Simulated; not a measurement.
# V3Si: convergence and level of theory in optics

Aim: to see which settings the spectrum of V3Si depends on, and what each costs.

Calculated with an electronic-structure code; DFT, PBE, plane-wave PAW, default files, scalar-relativistic, independent-particle optical response without local fields.

**1. Starting point**

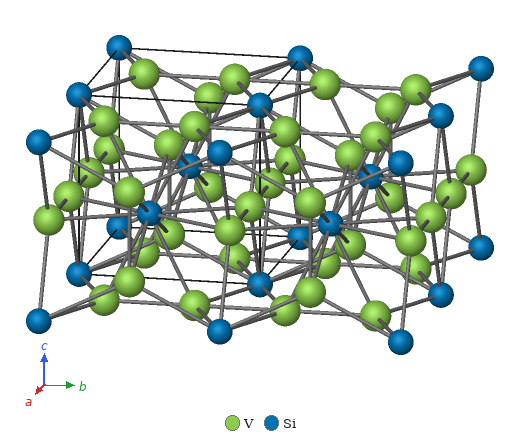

The starting structure, seen slightly off an axis (vanadium green, silicon blue). 2×2×1 cells are drawn. Some periodic images of atoms are drawn too.

**2. Spectrum**

With the density converged, the vertical transitions are summed over the zone.

Input file input.yaml:

```yaml
crystal:
  lattice:
    - [4.732, 0.0, 0.0]
    - [0.0, 4.732, 0.0]
    - [0.0, 0.0, 4.732]
  atoms:
    - { symbol: V, position: [0.0, 0.5, 0.25] }
    - { symbol: V, position: [0.0, 0.5, 0.75] }
    - { symbol: V, position: [0.5, 0.25, 0.0] }
    - { symbol: V, position: [0.75, 0.0, 0.5] }
    - { symbol: V, position: [0.5, 0.75, 0.0] }
    - { symbol: V, position: [0.25, 0.0, 0.5] }
    - { symbol: Si, position: [0.5, 0.5, 0.5] }
    - { symbol: Si, position: [0.0, 0.0, 0.0] }
kpoints:
  mp_grid: { grid: [5, 5, 5] }
scf:
  occupations: { method: fermi_dirac, width: 0.05 }
hamiltonian:
  xc: pbe
  pseudopotentials: { kind: paw }
output:
  optics:
    e_range: [0, 14]
    de: 0.05
    sigma: 0.15
    drude_damping: 0.05
    nscf_kmesh: { grid: [6, 6, 6] }
    bands: { spectra_wanted_up_to: 14 }
```

Run with:

```bash
> dft run input.yaml --threads 4 --pin off --max-ram 8192MiB --backend cpu --events-out ev --progress --plain --runs-dir out
```

Numbers of over 12 decimals in the logs are rounded to 6 here.

The program printed:

```text
[...]
Crystal: 8 atoms, lattice volume = 105.958 Å³
Basis set: ecut = 420 eV, 2103 PW (Γ)
Bands: 52, of which v1, the nominal top of the filled ones, is band 43 counted from 1 (42 counted from 0)
[...]
Space group: Pm-3n (ITA 223), of the structure as read, at distance tolerance 4.7e-5 Å
k-points: 10 of 125
[...]
SCF 1 converged in 9 iterations: F = -18749.833196 eV  dr2 = 7.39e-13
[...]
SCF converged after 9 iterations
Free energy (F): -18749.833196 eV
[...]
Fermi energy:    15.439474 eV
[...]
(head of the table of spectra)
# intraband_term = drude
# n_periodic_directions = 3
# eps1_interband_at_0(xx yy zz xy xz yz) = 398.082512 398.082512 398.082512 -0.000000 -0.000000 0.000000
# eps1_interband_at_0_completed(xx yy zz) = 398.204099 398.204099 398.204099
# k_sum = mesh_cells
# eps2_relative_error = 0.0023
# drude_weight_relative_error = 0.0082
# eps1_interband_at_0_relative_error = 0.0097
# f_sum_interband_n_eff(xx yy zz) = 47.574518 47.574518 47.574518
# f_sum_interband_n_eff_momentum_only(xx yy zz) = 32.342152 32.342152 32.342152
# fermi_ev = 15.445308
# fermi_mp_grid = 6 6 6
# fermi_mp_shift = 0 0 0
# occupation_method = fermi_dirac
# smearing_width_ev = 5e-2
# drude_damping_ev = 5e-2
# drude_plasma_energy_squared_ev2(xx yy zz xy xz yz) = 11.070716 11.070716 11.070716 0.000000 0.000000 0.000000
# drude_plasma_energy_ev(xx yy zz) = 3.327269 3.327269 3.327269
# f_sum_intraband_n_eff(xx yy zz) = 0.850737 0.850737 0.850737
# f_sum_n_eff(xx yy zz) = 48.425255 48.425255 48.425255 of n_electrons = 86.000000
```

Run time: 2 min. Hardware: 4 threads of AMD EPYC (Zen 3), shared host; peak memory 1.7 GiB; 5.6 min of CPU time.

Read-outs, printed or worked out from the files:

```
main peak of the optical conductivity above 1 eV, first axis : 2.996 eV
Drude plasma energy, first axis                              : 3.327 eV
bands summed                                                 : 89
spectra valid up to                                          : 17.66 eV
program's estimate of the k-sum error in Im epsilon          : 0.23 %
electrons in the f-sum                                       : 48.43
```

The Im ε, any direction has structure finer than the step of the table below, so its rows give means over 1 eV, whole bins alone (the curve runs from 0.3 to 14 eV). Peaks (eV: height): 1.0: 56.9.

The Im ε, any direction by photon energy; means over each step:

```csv
photon energy (eV),"Im ε, any direction"
1,49.7
2,31.4
3,21.4
4,10.7
5,8.79
6,7.97
7,6.71
8,5.20
9,4.38
10,4.05
11,3.08
12,1.76
13,1.31
```

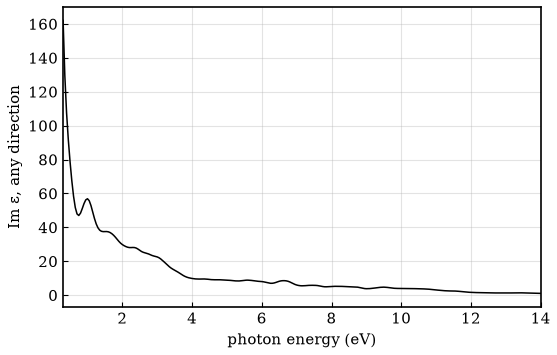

Im ε, any direction, plotted against photon energy.

**3. Functional LDA**

Another local or semilocal functional on the same cell shows how much of the result is the choice of functional.

This step: DFT, LDA, plane-wave PAW, default files, scalar-relativistic, independent-particle optical response without local fields.

input.yaml, as its differences from that of step 2:

```diff
@@ -19,3 +19,3 @@
 hamiltonian:
-  xc: pbe
+  xc: lda
   pseudopotentials: { kind: paw }
```

The program printed:

```text
[...]
Crystal: 8 atoms, lattice volume = 105.958 Å³
Basis set: ecut = 420 eV, 2103 PW (Γ)
Bands: 52, of which v1, the nominal top of the filled ones, is band 43 counted from 1 (42 counted from 0)
[...]
k-points: 10 of 125
[...]
SCF 1 converged in 9 iterations: F = -18383.773721 eV  dr2 = 3.92e-12
[...]
SCF converged after 9 iterations
Free energy (F): -18383.773721 eV
[...]
Fermi energy:    15.118619 eV
[...]
(head of the table of spectra)
# intraband_term = drude
# n_periodic_directions = 3
[...]
# eps1_interband_at_0_completed(xx yy zz) = 420.573128 420.573128 420.573128
# k_sum = mesh_cells
# eps2_relative_error = 0.0023
# drude_weight_relative_error = 0.0059
# eps1_interband_at_0_relative_error = 0.0109
# f_sum_interband_n_eff(xx yy zz) = 47.345716 47.345716 47.345716
# f_sum_interband_n_eff_momentum_only(xx yy zz) = 32.362000 32.362000 32.362000
# fermi_ev = 15.124717
# fermi_mp_grid = 6 6 6
# fermi_mp_shift = 0 0 0
# occupation_method = fermi_dirac
# smearing_width_ev = 5e-2
# drude_damping_ev = 5e-2
[...]
# drude_plasma_energy_ev(xx yy zz) = 3.319590 3.319590 3.319590
# f_sum_intraband_n_eff(xx yy zz) = 0.846815 0.846815 0.846815
# f_sum_n_eff(xx yy zz) = 48.192531 48.192531 48.192531 of n_electrons = 86.000000
```

Wall time 2 min (4 threads); peak memory 1.6 GiB; 5.5 min of CPU time.

This step gave:

| Item | Value |
| --- | --- |
| main peak of the optical conductivity above 1 eV, first axis | 2.957 eV |
| Drude plasma energy, first axis | 3.320 eV |
| spectra valid up to | 17.71 eV |
| electrons in the f-sum | 48.19 |

The Im ε has structure finer than the step of the table below, so its rows give means over 1 eV, whole bins alone (the curve runs from 0.3 to 14 eV). Peaks (eV: height): base run 1.0: 56.9; functional LDA 1.0: 58.8.

The runs together. Im ε against photon energy; means over each step:

```csv
photon energy (eV),base run,functional LDA
1,49.7,50.6
2,31.4,31.7
3,21.4,21.9
4,10.7,10.8
5,8.79,9.03
6,7.97,7.98
7,6.71,6.61
8,5.20,5.00
9,4.38,4.16
10,4.05,3.96
11,3.08,3.01
12,1.76,1.77
13,1.31,1.29
```

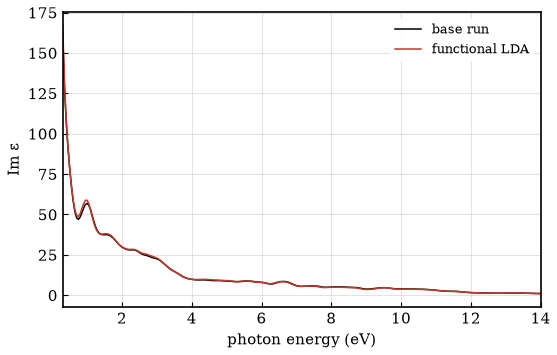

Im ε, plotted against photon energy.

The conductivity's main peak above 1 eV goes from 3.00 to 2.96 eV and the Drude plasma energy along the first axis goes from 3.33 to 3.32 eV, at about the same cost.

**4. Summary of results**

| Property | Result |
| --- | --- |
| main peak of the optical conductivity above 1 eV, first axis | 3.00 eV |
| Drude plasma energy, first axis | 3.33 eV |

**Reading.** The Drude plasma energy along the first axis changes by under 1 % in “functional LDA”. Along x the bare Drude plasma energy is 3.3 eV; Re ε first rises through zero at 0.70 eV, far lower, because interband transitions screen the carriers. Im ε is 48 there, so the loss peak at that energy is weak. In the base run ε includes the program's bounded estimate of what the bands above those summed add. The carriers' damping of 0.05 eV is typed, not computed; at 0.8 eV the carriers give 2 % of Im ε along the first axis; the rest comes from the sum over bands, which at low energy also holds close bands and the noise of the mesh. The run has no spin polarisation. A start with parallel moments lost them; other magnetic orders weren't tried. The Fermi-Dirac width of 0.05 eV acts as an electron temperature of 580 K in the carriers' term.

[Logs are printed without paths, hosts, clocks, repeated set-up lines and the standing remarks that a program may print on its own settings, such as how far it seeks lower states.]

[Hosts, paths, dates, database ids (printed as entryN), source tags and the programs' standing remarks are cut or masked in the printed files.]
